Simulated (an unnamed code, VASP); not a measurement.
# AgBr (Bromargyrite): VASP beside the unnamed code

One calculation is typed for both programs; each brings its own data sets and cutoff. How far apart do they land? The cell comes out of the VASP series on this material, whose earlier steps may have relaxed, scaled or displaced it; both programs get it as it stands.

Program: the unnamed code. Level of theory: plane waves, with VASP 6.6.1 beside it; relaxation of cell and atoms at LDA. Results are calculated unless marked as measured.

## (1) Starting point

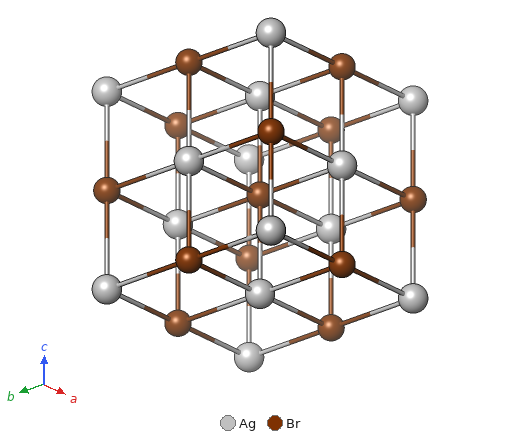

The cell as given, from a free direction (silver light grey, bromine brown). This picture shows the conventional cell, with its axes. Some periodic images of atoms are drawn too.

## (2) VASP: relaxation of cell and atoms, LDA

The relaxed volume is the usual yardstick between codes: its relative difference is about their pressure difference at one cell divided by the bulk modulus.

Lines of VASP's logs that name or quote its potential files are left out.

Input file INCAR:

```
SYSTEM = AgBr
PREC = Accurate
ENCUT = 450
EDIFF = 1E-06
NELM = 100
ISMEAR = 0
SIGMA = 0.03
LREAL = .FALSE.
ALGO = Normal
GGA = CA
NBANDS = 15
LASPH = .TRUE.
LORBIT = 11
LWAVE = .FALSE.
LCHARG = .FALSE.
KPAR = 4
IBRION = 2
NSW = 50
ISIF = 3
EDIFFG = -0.006
```

Input file POSCAR:

```
AgBr
1.0
    0.0000000000      2.7940134830      2.7940134830
    2.7940134830      0.0000000000      2.7940134830
    2.7940134830      2.7940134830      0.0000000000
Ag Br
1 1
Direct
    0.0000000000      0.0000000000      0.0000000000
    0.5000000000      0.5000000000      0.5000000000
```

Input file KPOINTS:

```
Automatic mesh
0
Gamma
6 6 6
0 0 0
```

PAW data sets: Ag and Br (LDA family, release 64).

The run is started by

```
$ mpirun -np 4 vasp_std
```

Numbers of over 12 decimals in the logs are rounded to 6 here.

The log of the run:

```text
[banner, memory and clock lines left out]
running    4 mpi-ranks, on    1 nodes
 distrk:  each k-point on    1 cores,    4 groups
 distr:  one band on    1 cores,    1 groups

 POSCAR found type information on POSCAR AgBr
 POSCAR found :  2 types and       2 ions
 LDA part: xc-table for (Slater(with rela. corr.)+CA(PZ))
 , standard interpolation
 POSCAR, INCAR and KPOINTS ok, starting setup
 FFT: planning ... GRIDC
 FFT: planning ... GRID_SOFT
 FFT: planning ... GRID
 WAVECAR not read
 entering main loop
       N       E                     dE             d eps       ncg     rms          rms(c)
DAV:   1     0.859646929292E+02    0.85965E+02   -0.77619E+03   512   0.947E+02
DAV:   2    -0.345925456276E+01   -0.89424E+02   -0.82486E+02   599   0.211E+02
DAV:   3    -0.650717570887E+01   -0.30479E+01   -0.30412E+01   564   0.403E+01
DAV:   4    -0.652410469304E+01   -0.16929E-01   -0.16928E-01   585   0.324E+00
DAV:   5    -0.652426231886E+01   -0.15763E-03   -0.15762E-03   627   0.307E-01    0.771E+00
DAV:   6    -0.641731532077E+01    0.10695E+00   -0.22276E-01   550   0.688E+00    0.509E+00
DAV:   7    -0.641118312867E+01    0.61322E-02   -0.41673E-02   536   0.146E+00    0.177E+00
DAV:   8    -0.640992878790E+01    0.12543E-02   -0.24096E-03   592   0.515E-01    0.236E-01
DAV:   9    -0.640982478006E+01    0.10401E-03   -0.35382E-04   564   0.198E-01    0.430E-02
DAV:  10    -0.640982506623E+01   -0.28617E-06   -0.90093E-06   585   0.435E-02
   1 F= -.64098251E+01 E0= -.64098251E+01  d E =-.640983E+01
 curvature:   0.00 expect dE= 0.000E+00 dE for cont linesearch  0.000E+00
 trial: gam= 0.00000 g(F)=  0.279E-60 g(S)=  0.233E-05 ort = 0.000E+00 (trialstep = 0.100E+01)
 search vector abs. value=  0.233E-05
 reached required accuracy - stopping structural energy minimisation
```

Parts of OUTCAR (step 2):

```text
ion  position               nearest neighbor table
   1  0.000  0.000  0.000-   2 2.79   2 2.79   2 2.79   2 2.79   2 2.79   2 2.79
   2  0.500  0.500  0.500-   1 2.79   1 2.79   1 2.79   1 2.79   1 2.79   1 2.79

  LATTYP: Found a face centered cubic cell.
 ALAT       =     5.5880269660

 Subroutine GETGRP returns: Found 48 space group operations
 (whereof 48 operations were pure point group operations)

The static configuration has the point symmetry O_h .

 Found     16 irreducible k-points:

   k-points           NKPTS =     16   k-points in BZ     NKDIM =     16   number of bands    NBANDS=     15

   dimension x,y,z NGX =    28 NGY =   28 NGZ =   28
   dimension x,y,z NGXF=    56 NGYF=   56 NGZF=   56

   ENCUT  =  450.0 eV  33.07 Ry    5.75 a.u.   6.83  6.83  6.83*2*pi/ulx,y,z

   NELECT =      18.0000    total number of electrons

 k-points in reciprocal lattice and weights: Automatic mesh
   0.00000000  0.00000000  0.00000000       0.005
   0.16666667  0.00000000  0.00000000       0.037
   0.33333333  0.00000000  0.00000000       0.037
   0.50000000  0.00000000  0.00000000       0.019
   0.16666667  0.16666667  0.00000000       0.028
   0.33333333  0.16666667  0.00000000       0.111
   0.50000000  0.16666667  0.00000000       0.111
  -0.33333333  0.16666667  0.00000000       0.111
  -0.16666667  0.16666667  0.00000000       0.056
[...]
-0.33333333  0.33333333  0.16666667       0.111
  -0.33333333  0.50000000  0.16666667       0.056

 average (electrostatic) potential at core
       1 -73.3391       2 -67.2586

 E-fermi :   4.7144

 k-point     1 :       0.0000    0.0000    0.0000
  band No.  band energies     occupation
    ...
      5       1.3065      2.00000
      6       1.3065      2.00000
      7       2.3230      2.00000
      8       2.3230      2.00000
      9       2.3230      2.00000
     10       4.9693      0.00000
     11      14.3703      0.00000
     12      14.3703      0.00000
     13      14.3703      0.00000
     14      15.2451      0.00000
    ...

 k-point     2 :       0.1667    0.0000    0.0000
  band No.  band energies     occupation
    ...
      5       1.3959      2.00000
      6       1.3959      2.00000
      7       1.8586      2.00000
      8       3.1164      2.00000
      9       3.1164      2.00000
     10       6.4133      0.00000
     11      12.3637      0.00000
     12      13.5615      0.00000
     13      13.5615      0.00000
     14      15.4935      0.00000
    ...

 k-point     3 :       0.3333    0.0000    0.0000
  band No.  band energies     occupation
    ...
      5       1.5885      2.00000
      6       1.5885      2.00000
      7       1.9627      2.00000
      8       4.1112      2.00000
      9       4.1112      2.00000
     10       7.8157      0.00000
     11      11.2203      0.00000
     12      11.7393      0.00000
     13      11.7393      0.00000
     14      15.8147      0.00000
    ...

  Total       -0.0056725     -0.0056725     -0.0056725     -0.0000000      0.0000000     -0.0000000
  in kB       -0.2083381     -0.2083381     -0.2083381     -0.0000000      0.0000000     -0.0000000
  external PRESSURE =      -0.2083381 kB  Pullay stress =       0.0000000 kB

  energy-cutoff  :      450.00
  volume of cell :       43.62
      direct lattice vectors                 reciprocal lattice vectors
     0.000000000  2.794013483  2.794013483    -0.178954040  0.178954040  0.178954040
     2.794013483  0.000000000  2.794013483     0.178954040 -0.178954040  0.178954040
     2.794013483  2.794013483  0.000000000     0.178954040  0.178954040 -0.178954040

 POSITION                                       TOTAL-FORCE (eV/Angst)
 -----------------------------------------------------------------------------------
      0.00000      0.00000      0.00000         0.000000     -0.000000      0.000000
      2.79401      2.79401      2.79401        -0.000000      0.000000     -0.000000
 -----------------------------------------------------------------------------------
    total drift:                                0.000000      0.000000      0.000000

  FREE ENERGIE OF THE ION-ELECTRON SYSTEM (eV)
  ---------------------------------------------------
  free  energy   TOTEN  =        -6.4098250662 eV

  energy  without entropy=       -6.4098250662  energy(sigma->0) =       -6.40982507

 reached required accuracy - stopping structural energy minimisation

 total charge
# of ion       s       p       d       tot
------------------------------------------
    1        0.263   0.192   9.332   9.786
    2        1.619   3.184   0.037   4.840
--------------------------------------------------
tot          1.882   3.376   9.369  14.627

[... 3 further parts left out ...]
```

## (3) the unnamed code: relaxation of cell and atoms, LDA

The unnamed code runs on its default PAW (the set named soft_2) files.

The same cell, functional (in two slightly different forms), mesh and smearing now go to the unnamed code, which takes its cutoff from its data sets.

Input file input.yaml:

```yaml
crystal:
  lattice:
    - [0.0, 2.794013483, 2.794013483]
    - [2.794013483, 0.0, 2.794013483]
    - [2.794013483, 2.794013483, 0.0]
  atoms:
    - { symbol: Ag, position: [0.0, 0.0, 0.0] }
    - { symbol: Br, position: [0.5, 0.5, 0.5] }
hamiltonian:
  xc: lda
  pseudopotentials: { kind: paw }
kpoints:
  mp_grid: { grid: [6, 6, 6] }
scf:
  occupations: { method: gaussian, width: 0.03 }
relax:
  f_tol: 0.01
  max_steps: 60
  cell: { stress_tol: 0.05 }
output:
  forces: true
  stress: true
  write_density: true
  write_potential: true
  elf: true
  volumetric_format: npy
```

The run is started by

```
$ dft run input.yaml --threads 4 --pin off --max-ram 9216MiB --backend cpu --events-out ev --progress --plain --runs-dir out
```

The log of the run:

```text
Engine: dft, aarch64-unknown-linux-gnu
Pseudopotentials: kind: paw
Pseudopotential: Ag, paw, valence charge 19, recommended cutoff 420 eV (normal), Ag.paw
Pseudopotential: Br, paw, valence charge 7, recommended cutoff 420 eV (normal), Br.paw
Functional definition: SPW92
  exchange = slater_x
  correlation = pw_c
Crystal: 2 atoms, lattice volume = 43.623 Å³
Basis set: ecut = 420 eV, 869 PW (Γ)
Bands: 17, of which v1, the nominal top of the filled ones, is band 13 counted from 1 (12 counted from 0)
Symmetry: 48 space group operations
Space group: Fm-3m (ITA 225), of the structure as read, at distance tolerance 3.5e-5 Å
k-points: 16 of 216
Non-local potential: Ag, projectors of the file, l = 0: 3, l = 1: 2, l = 2: 2, l = 3: 1
Non-local potential: Br, projectors of the file, l = 0: 2, l = 1: 2, l = 2: 2
PAW form: soft (Blöchl's): semilocal exchange-correlation on the pseudo side does not see the compensation charge
PAW frozen core: Ag, regenerated for the run's functional, and the local potential with it (the file was generated under x = pbe(κ = 0.804, μ = 0.219515), c = pbe(β = 0.066725))
PAW frozen core: Br, regenerated for the run's functional, and the local potential with it (the file was generated under x = pbe(κ = 0.804, μ = 0.219515), c = pbe(β = 0.066725))
PAW one-centre angular grid: Ag, 590 points (default); XC on 64 Gauss nodes
PAW one-centre angular grid: Br, 110 points (default); XC on 64 Gauss nodes
Initial density: superposition of atomic densities (neutral atoms: chi_scale 0, normalization atom), corrected by the library's trained network
Initial wavefunctions: pseudopotential atomic-orbital guess
Functional: x = slater, c = lda
SCF iter   1: F=—  HF=-10152.477308 eV  |F-HF|=—  |Δ(HF+E_count)|=         —  Δρ=9.70e-3  dr2=3.29e-2  ethr=1.77e-3  ⟨swp⟩=5.2  Hψ=1328  notcnv=0
preconditioner: auto → none  [insulator: Δε(μ)=0.281 eV  Ē_g=10.788 eV  σ=0.030 eV  W_gap=1.00  n_scr=14 (ndim 8)  ℏωp=23.9 eV  f_vac=0.014  D(μ)=0.00/eV (n_scr^D=0)  ε∞_Penn≈5.9]
SCF iter   2: F=—  HF=-10152.471150 eV  |F-HF|=—  |Δ(HF+E_count)|=   6.16e-3  Δρ=4.73e-3  dr2=6.73e-3  ethr=1.27e-4  ⟨swp⟩=2.8  Hψ=643  notcnv=0
SCF iter   3: F=—  HF=-10152.469224 eV  |F-HF|=—  |Δ(HF+E_count)|=   1.93e-3  Δρ=1.91e-3  dr2=6.81e-4  ethr=2.59e-5  ⟨swp⟩=2.4  Hψ=498  notcnv=0
SCF iter   4: F=—  HF=-10152.469070 eV  |F-HF|=—  |Δ(HF+E_count)|=   1.54e-4  Δρ=4.81e-4  dr2=5.03e-5  ethr=2.62e-6  ⟨swp⟩=2.2  Hψ=407  notcnv=0
SCF iter   5: F=—  HF=-10152.469027 eV  |F-HF|=—  |Δ(HF+E_count)|=   4.25e-5  Δρ=3.67e-5  dr2=2.27e-7  ethr=1.93e-7  ⟨swp⟩=1.2  Hψ=283  notcnv=0
SCF iter   6: F=-10152.469027 eV  HF=-10152.469027 eV  |F-HF|=3.86e-9  |Δ(HF+E_count)|=   2.98e-8  Δρ=4.83e-6  dr2=6.16e-9  ethr=3.85e-10  ⟨swp⟩=9.8  Hψ=1852  notcnv=0
SCF 1 converged in 6 iterations: F = -10152.469027 eV  dr2 = 6.16e-9
  greatest PAW one-centre occupation: 1.002 electrons in one spin orbital (limit 2), on the Ag atom at site 0 (counted from 0), in its partial waves of l = 0
relax step   1: F+E_penalty+E_count = -10152.46902727 eV  Δ(F+E_penalty+E_count) = +0.000e0 eV  max|allowed force component| = 9.992e-30 eV/Å  Δτ_max = 0.0000 Å  P = -0.104 GPa  Ω = 43.623 Å³  (6 SCF iters, dr2 threshold 1.00e-7 eV, accepted)
[...]
relax step   2: F+E_penalty+E_count = -10152.46906470 eV  Δ(F+E_penalty+E_count) = -3.743e-5 eV  max|allowed force component| = 4.766e-31 eV/Å  Δτ_max = 0.0000 Å  P = +0.059 GPa  Ω = 43.510 Å³  energy of the carried Pulay correction = +2.156e-5 eV  (4 SCF iters, dr2 threshold 2.70e-8 eV, accepted)
[...]
relax step   3: F+E_penalty+E_count = -10152.46906438 eV  Δ(F+E_penalty+E_count) = +3.139e-7 eV  max|allowed force component| = 1.348e-30 eV/Å  Δτ_max = 0.0000 Å  P = -0.000 GPa  Ω = 43.551 Å³  energy of the carried Pulay correction = +1.374e-5 eV  (3 SCF iters, dr2 threshold 8.78e-9 eV, accepted)
[...]
relax step   4: F+E_penalty+E_count = -10152.46906177 eV  Δ(F+E_penalty+E_count) = +2.616e-6 eV  max|allowed force component| = 4.470e-30 eV/Å  Δτ_max = 0.0000 Å  P = -0.000 GPa  Ω = 43.551 Å³  stress off target by 3.44e-4 GPa  SCF on the basis re-selected at this cell (its energy is not comparable with the rows above)  (3 SCF iters)
basis re-selected at this cell: Δ(F+E_penalty+E_count) = +2.616e-6 eV, ΔP = -0.000 GPa vs the last step (what re-selecting the basis moved, of the pressure what is left beyond the Pulay correction that the steps carried, after the strain that the cell walked since its last selection, with what the two solves' SCF thresholds leave and, on support functions, any second-order correction that the steps lacked; it is no m [...]
SCF converged after 3 iterations
Free energy (F): -10152.469062 eV
Harris-Foulkes:  -10152.469062 eV  (|F-HF|=7.28e-12)
Internal energy: -10152.469062 eV  (E = F + TS)
E sigma→0 (E₀):  -10152.469062 eV
Fermi energy:    9.528126 eV
--- Per-component energies (eV) ---
  E_band       = -342.101254
  E_kinetic    = 663.128063
  E_local      = -3207.716578  (includes V_loc(G=0)·N_el)
  E_nonlocal   = 161.722014
  E_hartree    = 1404.415044
  E_xc         = -443.720592
  E_vxc        = -337.987141  (∫ρ·V_xc dr)
  E_paw        = -5934.218437  (= ΣΔE_a)
  E_vpaw       = -430.077946  (= ΣTr[D̂ρ^β])
  E_aug_tail   = 0.000265  (compensation charges beyond the density's cutoff)
  E_ewald      = -2797.010159
  E_core_change = 0.931319  (= ΣΔE_core)
  E_smearing   = -0.000000  (= −TS)
  E_closure    = -0.000000  (closes the sum)
  Σ components = -10152.469062   (vs F -10152.469062, Δ=0.00e0)
--- Forces (eV/Å), atoms counted from 1 ---
  atom   1  Ag     0.00000000    -0.00000000     0.00000000
  atom   2  Br    -0.00000000    -0.00000000     0.00000000
  max |Σ_I F_I| component: 8.68e-30 eV/Å
--- Stress (GPa, compression-positive) ---
       -0.000344      -0.000000      -0.000000
        0.000000      -0.000344       0.000000
       -0.000000       0.000000      -0.000344
  P = ⅓ Tr σ = -0.0003 GPa (-0.003 kbar)
--- Band table (eV; the first three rows and the last of 16) ---
  k-point 0: bands = [... 9 lower, 6.0906, 7.0952, 7.0952, 7.0952, 9.7162, 19.1735, 19.1735, 19.1735]
  k-point 1: bands = [... 9 lower, 6.1805, 6.6358, 7.8939, 7.8939, 11.1692, 17.1522, 18.3589, 18.3589]
  k-point 2: bands = [... 9 lower, 6.3738, 6.7445, 8.8914, 8.8914, 12.5840, 15.9897, 16.5317, 16.5317]
  k-point 15: bands = [... 9 lower, 6.6056, 6.6376, 6.6895, 7.3753, 12.1367, 16.3778, 17.4883, 17.5627]
--- Relaxed structure (3 steps of the walk, 3 accepted, 1 SCFs on fresh bases) ---
  F+E_penalty+E_count = -10152.46906177 eV   max|allowed force component| = 4.470e-30 eV/Å   (the final SCF, on the basis selected at the relaxed cell)
  cell:  # Å, volume = 43.5512 Å³
    - [0, 2.792479, 2.792479]
    - [2.792479, 0, 2.792479]
    - [2.792479, 2.792479, 0]
  atoms:
    - { symbol: Ag, position: [0, 0, 0] }
    - { symbol: Br, position: [0.5, 0.5, 0.5] }
```

Elapsed: 1.2 s, on 4 threads of Arm Neoverse V1, shared host; peak memory 0.31 GiB.

## (4) Side by side

Known differences besides the PAW data sets themselves: the two LDA forms differ slightly; both relaxations stop at a tolerance, which leaves soft axes loose, and VASP keeps its plane-wave basis; the data sets hold 26 valence electrons in the unnamed code (default PAW (the set named soft_2) files) and 18 in VASP; the cutoff is 420 eV in the unnamed code and 450 eV in VASP; the unnamed code makes its cores anew for this functional, VASP keeps those of its LDA data sets; the unnamed code adds a Pulay correction to the stress that steers its cell, VASP none. Total energies have different zeros and are not compared.

The two programs side by side:

```tsv
quantity	unnamed code	VASP	difference
volume (Å³)	43.55	43.62	-0.16 %
edge a after relaxation, in the typed setting (Å)	3.949	3.951	-0.05 %
```

The walks stopped with 0.00 GPa left in the unnamed code and -0.02 GPa in VASP; each walk ends within a tolerance, so the volume difference is uncertain by about these residues over the bulk modulus, most in soft cells.

## (5) Outcome

| Quantity | Value |
| --- | --- |
| difference in volume (relaxation of cell and atoms, LDA) | -0.16 % |

The difference in volume is -0.16 % (relaxation of cell and atoms, LDA), within the 1.2 % picked in this series as the mark of a large difference, as far as the stopping tolerances let one tell. How closely two codes agree says nothing of how well the functional describes the real material.

[Lines on the potential files, build, host, timing and source positions are cut from VASP's logs without a mark.]

[Logs are printed without paths, hosts, clocks, repeated set-up lines and the standing remarks that a program may print on its own settings, such as how far it seeks lower states.]

[Hosts, paths, dates, database ids (printed as entryN), source tags and the programs' standing remarks are cut or masked in the printed files.]
